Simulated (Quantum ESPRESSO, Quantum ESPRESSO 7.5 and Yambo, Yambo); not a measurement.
# A GW chain in Yambo: CsI (Pm-3m)

How does a plane-wave GW calculation on CsI (Pm-3m) run from the first input to the gap?

Calculated with Quantum ESPRESSO 7.5 and Yambo 5.3.0; PBE and many-body steps on it, plane waves.

## 1. Starting point

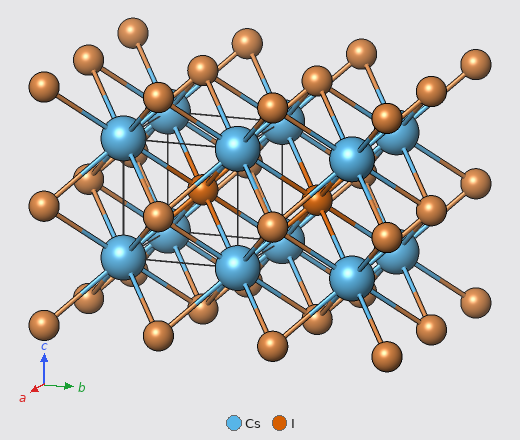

The starting structure, seen slightly off an axis (caesium blue, iodine orange). 1×2×1 cells are drawn. Some periodic images of atoms are drawn too.

The cell and positions come from the Crystallography Open Database and are kept as given unless a step says otherwise. Spin-orbit coupling is left out unless a step names it.

## 2. Ground state

This step: Quantum ESPRESSO 7.5; DFT, PBE, plane waves, norm-conserving pseudopotentials.

The ground-state density comes first.

Input file pw.in:

```
&control
  calculation = 'scf'
  prefix = 'x'
  outdir = 'o'
  pseudo_dir = 'pseudo'
/
&system
  ibrav = 0
  nat = 2
  ntyp = 2
  ecutwfc = 76.0
  nbnd = 22
  force_symmorphic = .true.
/
&electrons
  conv_thr = 1e-10
  electron_maxstep = 80
  mixing_beta = 0.5
/
ATOMIC_SPECIES
  Cs 132.91 Cs.upf
  I 126.9 I.upf
CELL_PARAMETERS angstrom
  4.5667000000 0.0000000000 0.0000000000
  0.0000000000 4.5667000000 0.0000000000
  0.0000000000 0.0000000000 4.5667000000
ATOMIC_POSITIONS crystal
  Cs 0.0000000000 0.0000000000 0.0000000000
  I 0.5000000000 0.5000000000 0.5000000000
K_POINTS automatic
  4 4 4 0 0 0
```

Command:

```console
$ OMP_NUM_THREADS=1 mpirun -n 8 pw.x -nk 8 -in pw.in > pw.out
```

The log of the run:

```text
Program PWSCF v.7.5 starts

     This program is part of the open-source Quantum ESPRESSO suite
     for quantum simulation of materials; please cite
         "P. Giannozzi et al., J. Phys.:Condens. Matter 21 395502 (2009);
         "P. Giannozzi et al., J. Phys.:Condens. Matter 29 465901 (2017);
         "P. Giannozzi et al., J. Chem. Phys. 152 154105 (2020);
     in publications or presentations arising from this work. More details at
     Message from routine setup:
     using ibrav=0 with symmetry is DISCOURAGED, use correct ibrav instead

     G-vector sticks info

     bravais-lattice index     =            0
     lattice parameter (alat)  =       8.6298  a.u.
     unit-cell volume          =     642.6937 (a.u.)^3
     number of atoms/cell      =            2
     number of atomic types    =            2
     number of electrons       =        34.00
     number of Kohn-Sham states=           22
     kinetic-energy cutoff     =      76.0000  Ry
     charge density cutoff     =     304.0000  Ry
     scf convergence threshold =      1.0E-10
     mixing beta               =       0.5000
     number of iterations used =            8  plain     mixing
     Exchange-correlation= PBE
                           (   1   4   3   4   0   0   0)

     celldm(1)=   8.629812  celldm(2)=   0.000000  celldm(3)=   0.000000
     celldm(4)=   0.000000  celldm(5)=   0.000000  celldm(6)=   0.000000

     crystal axes: (cart. coord. in units of alat)
               a(1) = (   1.000000   0.000000   0.000000 )
               a(2) = (   0.000000   1.000000   0.000000 )
               a(3) = (   0.000000   0.000000   1.000000 )

     reciprocal axes: (cart. coord. in units 2 pi/alat)
               b(1) = (  1.000000  0.000000  0.000000 )
               b(2) = (  0.000000  1.000000  0.000000 )
               b(3) = (  0.000000  0.000000  1.000000 )
     Pseudo is Norm-conserving + core correction, Zval =  9.0
     Generated using ONCVPSP code by D. R. Hamann
     Using radial grid of 2414 points,  8 beta functions with:
     Pseudo is Norm-conserving + core correction, Zval = 25.0
     Generated using ONCVPSP code by D. R. Hamann
     Using radial grid of 1188 points,  8 beta functions with:
     Cs                9.00   132.91000     Cs( 1.00)
     I                25.00   126.90000     I ( 1.00)

     48 Sym. Ops., with inversion, found

   Cartesian axes

     site n.     atom                  positions (alat units)
         1        Cs     tau(   1) = (   0.0000000   0.0000000   0.0000000  )
         2        I      tau(   2) = (   0.5000000   0.5000000   0.5000000  )

     number of k points=    10
                       cart. coord. in units 2pi/alat
        k(    1) = (   0.0000000   0.0000000   0.0000000), wk =   0.0312500
        k(    2) = (   0.0000000   0.0000000   0.2500000), wk =   0.1875000
        k(    3) = (   0.0000000   0.0000000  -0.5000000), wk =   0.0937500
        k(    4) = (   0.0000000   0.2500000   0.2500000), wk =   0.3750000
        k(    5) = (   0.0000000   0.2500000  -0.5000000), wk =   0.3750000
        k(    6) = (   0.0000000  -0.5000000  -0.5000000), wk =   0.0937500
        k(    7) = (   0.2500000   0.2500000   0.2500000), wk =   0.2500000
        k(    8) = (   0.2500000   0.2500000  -0.5000000), wk =   0.3750000
        k(    9) = (   0.2500000  -0.5000000  -0.5000000), wk =   0.1875000
        k(   10) = (  -0.5000000  -0.5000000  -0.5000000), wk =   0.0312500

     Dense  grid:    57555 G-vectors     FFT dimensions: (  48,  48,  48)

     Initial potential from superposition of free atoms

     starting charge      33.9618, renormalised to      34.0000
     Starting wfcs are   18 randomized atomic wfcs +    4 random wfcs

     per-process dynamical memory:    45.8 Mb

     Self-consistent Calculation

     iteration #  1     ecut=    76.00 Ry     beta= 0.50

     Threshold (ethr) on eigenvalues was too large:
     Diagonalizing with lowered threshold

     total energy              =    -672.30521657 Ry
     estimated scf accuracy    <       0.02691623 Ry

     iteration #  2     ecut=    76.00 Ry     beta= 0.50

     total energy              =    -672.30858411 Ry
     estimated scf accuracy    <       0.00233667 Ry

     iteration #  3     ecut=    76.00 Ry     beta= 0.50

     total energy              =    -672.30906916 Ry
     estimated scf accuracy    <       0.00026328 Ry

     iteration #  4     ecut=    76.00 Ry     beta= 0.50

     total energy              =    -672.30913042 Ry
     estimated scf accuracy    <       0.00002969 Ry

     iteration #  5     ecut=    76.00 Ry     beta= 0.50

     total energy              =    -672.30913727 Ry
     estimated scf accuracy    <       0.00000041 Ry

     iteration #  6     ecut=    76.00 Ry     beta= 0.50

     total energy              =    -672.30913786 Ry
     estimated scf accuracy    <       0.00000005 Ry

     iteration #  7     ecut=    76.00 Ry     beta= 0.50

     total energy              =    -672.30913788 Ry
     estimated scf accuracy    <       0.00000002 Ry

     iteration #  8     ecut=    76.00 Ry     beta= 0.50

     End of self-consistent calculation

          k = 0.0000 0.0000 0.0000 (  7123 PWs)   bands (ev):

  -169.0729-115.9300-115.9300-115.9300 -38.3161 -38.3161 -38.3161 -38.3024
   -38.3024 -15.8789  -6.1663  -2.5761  -2.5761  -2.5761   4.4149   4.4149
     4.4149   8.3877   8.7083   8.7083  12.2976  12.2976

          k = 0.0000 0.0000 0.2500 (  7156 PWs)   bands (ev):

  -169.0729-115.9301-115.9300-115.9300 -38.3222 -38.3222 -38.3143 -38.3130
   -38.3060 -15.8666  -6.1714  -2.6524  -2.5446  -2.5446   3.5700   4.3416
     4.3416   9.0700   9.5056   9.9535  12.1772  12.1774

          k = 0.0000 0.0000-0.5000 (  7224 PWs)   bands (ev):

  -169.0730-115.9302-115.9302-115.9302 -38.3354 -38.3354 -38.3276 -38.3273
   -38.3177 -15.8543  -6.1799  -2.7128  -2.5125  -2.5125   2.9526   4.2650
     4.2650   9.7200  11.0037  11.2403  11.2602  12.4220

          k = 0.0000 0.2500 0.2500 (  7179 PWs)   bands (ev):

     [... further k-points ...]

     highest occupied, lowest unoccupied level (ev):     4.5004    8.3877

!    total energy              =    -672.30913788 Ry
     estimated scf accuracy    <          5.3E-11 Ry

     The total energy is the sum of the following terms:
     one-electron contribution =    -575.77654058 Ry
     hartree contribution      =     270.56019732 Ry
     xc contribution           =     -93.15830722 Ry
     ewald contribution        =    -273.93448741 Ry

     convergence has been achieved in   8 iterations

     XML data file, charge density, pseudopotentials, collected wavefunctions

=------------------------------------------------------------------------------=
   JOB DONE.
=------------------------------------------------------------------------------=
```

Elapsed: 6.9 s, on 8 MPI ranks of Intel Xeon 6975P-C (Granite Rapids), shared host; peak memory 0.72 GiB.

Numbers from this step:

```
total energy               : -9147.2318 eV
gap                        : 3.887 eV
k of the valence top       : 0, -0.5, -0.5
k of the conduction bottom : 0, 0, 0
least direct gap           : 3.973 eV
```

The gap is indirect, with the least direct gap 0.09 eV higher.

## 3. Bands along the symmetry lines

Levels along a band path, at the cheap level, show where the edges lie and whether the meshes to come will hold them.

Input file pw.in:

```
&control
  calculation = 'bands'
  prefix = 'x'
  outdir = 'o'
  pseudo_dir = 'pseudo'
/
&system
  ibrav = 0
  nat = 2
  ntyp = 2
  ecutwfc = 76.0
  nbnd = 23
  force_symmorphic = .true.
/
&electrons
  conv_thr = 1e-9
  electron_maxstep = 80
  diago_full_acc = .true.
  diago_thr_init = 5e-6
/
ATOMIC_SPECIES
  Cs 132.91 Cs.upf
  I 126.9 I.upf
CELL_PARAMETERS angstrom
  4.5667000000 0.0000000000 0.0000000000
  0.0000000000 4.5667000000 0.0000000000
  0.0000000000 0.0000000000 4.5667000000
ATOMIC_POSITIONS crystal
  Cs 0.0000000000 0.0000000000 0.0000000000
  I 0.5000000000 0.5000000000 0.5000000000
K_POINTS crystal
  50
  0.00000000 0.00000000 0.00000000 1
  0.00000000 0.06250000 0.00000000 1
  0.00000000 0.12500000 0.00000000 1
  0.00000000 0.18750000 0.00000000 1
  0.00000000 0.25000000 0.00000000 1
  0.00000000 0.31250000 0.00000000 1
  0.00000000 0.37500000 0.00000000 1
  0.00000000 0.43750000 0.00000000 1
  0.00000000 0.50000000 0.00000000 1
  0.06250000 0.50000000 0.00000000 1
  0.12500000 0.50000000 0.00000000 1
  0.18750000 0.50000000 0.00000000 1
  0.25000000 0.50000000 0.00000000 1
  0.31250000 0.50000000 0.00000000 1
  0.37500000 0.50000000 0.00000000 1
  0.43750000 0.50000000 0.00000000 1
  0.50000000 0.50000000 0.00000000 1
  0.43750000 0.43750000 0.00000000 1
  0.37500000 0.37500000 0.00000000 1
  0.31250000 0.31250000 0.00000000 1
  0.25000000 0.25000000 0.00000000 1
  0.18750000 0.18750000 0.00000000 1
  0.12500000 0.12500000 0.00000000 1
  0.06250000 0.06250000 0.00000000 1
  0.00000000 0.00000000 0.00000000 1
  0.06250000 0.06250000 0.06250000 1
  0.12500000 0.12500000 0.12500000 1
  0.18750000 0.18750000 0.18750000 1
  0.25000000 0.25000000 0.25000000 1
  0.31250000 0.31250000 0.31250000 1
  0.37500000 0.37500000 0.37500000 1
  0.43750000 0.43750000 0.43750000 1
  0.50000000 0.50000000 0.50000000 1
  0.43750000 0.50000000 0.43750000 1
  0.37500000 0.50000000 0.37500000 1
  0.31250000 0.50000000 0.31250000 1
  0.25000000 0.50000000 0.25000000 1
  0.18750000 0.50000000 0.18750000 1
  0.12500000 0.50000000 0.12500000 1
  0.06250000 0.50000000 0.06250000 1
  0.00000000 0.50000000 0.00000000 1
  0.50000000 0.50000000 0.50000000 1
  0.50000000 0.50000000 0.43750000 1
  0.50000000 0.50000000 0.37500000 1
  0.50000000 0.50000000 0.31250000 1
  0.50000000 0.50000000 0.25000000 1
  0.50000000 0.50000000 0.18750000 1
  0.50000000 0.50000000 0.12500000 1
  0.50000000 0.50000000 0.06250000 1
  0.50000000 0.50000000 0.00000000 1
```

The log of the run:

```text
[banner, memory and clock lines left out]
Program PWSCF v.7.5 starts

     Atomic positions and unit cell read from directory:
     o/x.save/

     Message from routine setup:
     using ibrav=0 with symmetry is DISCOURAGED, use correct ibrav instead

     G-vector sticks info

     bravais-lattice index     =            0
     lattice parameter (alat)  =       8.6298  a.u.
     unit-cell volume          =     642.6937 (a.u.)^3
     number of atoms/cell      =            2
     number of atomic types    =            2
     number of electrons       =        34.00
     number of Kohn-Sham states=           23
     kinetic-energy cutoff     =      76.0000  Ry
     charge density cutoff     =     304.0000  Ry
     Exchange-correlation= PBE
                           (   1   4   3   4   0   0   0)

     celldm(1)=   8.629812  celldm(2)=   0.000000  celldm(3)=   0.000000
     celldm(4)=   0.000000  celldm(5)=   0.000000  celldm(6)=   0.000000

     crystal axes: (cart. coord. in units of alat)
               a(1) = (   1.000000   0.000000   0.000000 )
               a(2) = (   0.000000   1.000000   0.000000 )
               a(3) = (   0.000000   0.000000   1.000000 )

     reciprocal axes: (cart. coord. in units 2 pi/alat)
               b(1) = (  1.000000  0.000000  0.000000 )
               b(2) = (  0.000000  1.000000  0.000000 )
               b(3) = (  0.000000  0.000000  1.000000 )
     Pseudo is Norm-conserving + core correction, Zval =  9.0
     Generated using ONCVPSP code by D. R. Hamann
     Using radial grid of 2414 points,  8 beta functions with:
     Pseudo is Norm-conserving + core correction, Zval = 25.0
     Generated using ONCVPSP code by D. R. Hamann
     Using radial grid of 1188 points,  8 beta functions with:
     Cs                9.00   132.91000     Cs( 1.00)
     I                25.00   126.90000     I ( 1.00)

     48 Sym. Ops., with inversion, found

   Cartesian axes

     site n.     atom                  positions (alat units)
         1        Cs     tau(   1) = (   0.0000000   0.0000000   0.0000000  )
         2        I      tau(   2) = (   0.5000000   0.5000000   0.5000000  )

     number of k points=    50
                       cart. coord. in units 2pi/alat
        k(    1) = (   0.0000000   0.0000000   0.0000000), wk =   0.0400000
        k(    2) = (   0.0000000   0.0625000   0.0000000), wk =   0.0400000
        k(    3) = (   0.0000000   0.1250000   0.0000000), wk =   0.0400000
[...]
[... 38 further rows ...]
        k(   49) = (   0.5000000   0.5000000   0.0625000), wk =   0.0400000
        k(   50) = (   0.5000000   0.5000000   0.0000000), wk =   0.0400000

     Dense  grid:    57555 G-vectors     FFT dimensions: (  48,  48,  48)

     The potential is recalculated from file :
     o/x.save/charge-density

     Starting wfcs are   18 randomized atomic wfcs +    5 random wfcs

     Band Structure Calculation

     End of band structure calculation

          k = 0.0000 0.0000 0.0000 (  7123 PWs)   bands (ev):

  -169.0728-115.9300-115.9300-115.9300 -38.3161 -38.3161 -38.3161 -38.3024
   -38.3024 -15.8789  -6.1663  -2.5761  -2.5761  -2.5761   4.4149   4.4149
     4.4149   8.3877   8.7083   8.7084  12.2976  12.2976  12.2976

          k = 0.0000 0.0625 0.0000 (  7132 PWs)   bands (ev):

  -169.0728-115.9300-115.9300-115.9300 -38.3186 -38.3186 -38.3171 -38.3030
   -38.3029 -15.8780  -6.1666  -2.5825  -2.5737  -2.5737   4.3355   4.4094
     4.4094   8.4840   8.7317   8.7951  12.2786  12.2786  12.3152

          k = 0.0000 0.1250 0.0000 (  7140 PWs)   bands (ev):

  -169.0728-115.9300-115.9300-115.9300 -38.3175 -38.3175 -38.3158 -38.3107
   -38.3033 -15.8753  -6.1675  -2.6001  -2.5669  -2.5669   4.1274   4.3938
     4.3938   8.7352   8.8013   9.0558  12.2341  12.2341  12.3669

[...]
k = 0.5000 0.5000 0.0625 (  7204 PWs)   bands (ev):

  -169.0729-115.9301-115.9301-115.9301 -38.3345 -38.3286 -38.3286 -38.3177
   -38.3146 -15.8312  -5.9946  -2.9351  -2.9351  -2.4876   3.6306   3.6306
     4.4331   8.8443   9.5608  10.6506  10.6506  14.0833  14.0834

          k = 0.5000 0.5000 0.0000 (  7184 PWs)   bands (ev):

  -169.0729-115.9301-115.9301-115.9300 -38.3299 -38.3253 -38.3253 -38.3137
   -38.3085 -15.8320  -5.9983  -2.9392  -2.9392  -2.4732   3.6481   3.6481
     4.5003   8.7699   9.4447  10.6309  10.6309  14.1112  14.1164

     XML data file, pseudopotentials, collected wavefunctions
```

The job ended after 6.6 s (8 MPI ranks; peak memory 0.63 GiB).

Numbers from this step:

```yaml
gap: 3.887 eV
k_of_the_valence_top: 0.5, 0.5, 0
k_of_the_conduction_bottom: 0, 0, 0
least_direct_gap: 3.973 eV
```

The gap is 3.887 eV, as in the run before at this level.

The electronic bands at the labelled points (eV, zero at the top of the highest filled band):

```
    point  band 14  band 15  band 16  band 17  band 18  band 19  band 20  band 21
        Γ    -7.08    -0.09    -0.09    -0.09     3.89     4.21     4.21     7.80
        X    -7.01    -1.55    -0.24    -0.24     5.22     6.50     6.74     6.76
        M    -6.97    -0.85    -0.85     0.00     4.27     4.94     6.13     6.13
        Γ    -7.08    -0.09    -0.09    -0.09     3.89     4.21     4.21     7.80
        R    -7.33    -1.29    -1.29    -1.29     7.20     7.20     7.20     7.87
        X    -7.01    -1.55    -0.24    -0.24     5.22     6.50     6.74     6.76
jump to R    -7.33    -1.29    -1.29    -1.29     7.20     7.20     7.20     7.87
        M    -6.97    -0.85    -0.85     0.00     4.27     4.94     6.13     6.13
```

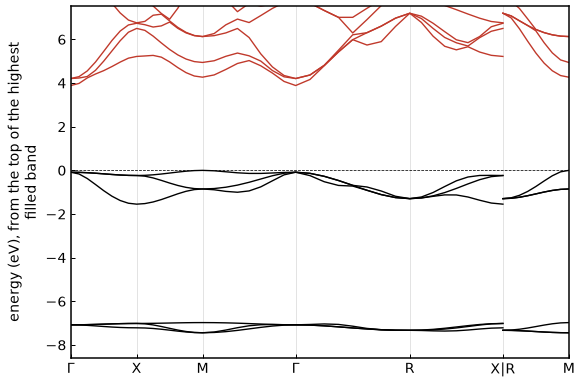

Electronic bands along the path; lines of filled and empty bands in two colours.

(Continued in part 2 of 3.)

[Paths, hosts, dates, memory and timing lines, banners, echoed tables and standing remarks are left out of the program output.]

[Logs are printed without paths, hosts, clocks, repeated set-up lines and the standing remarks that a program may print on its own settings, such as how far it seeks lower states.]

[Runs of the session that timed out or met a known fault of the program may be left out.]

[Hosts, paths, dates, database ids (printed as entryN), source tags and the programs' standing remarks are cut or masked in the printed files.]
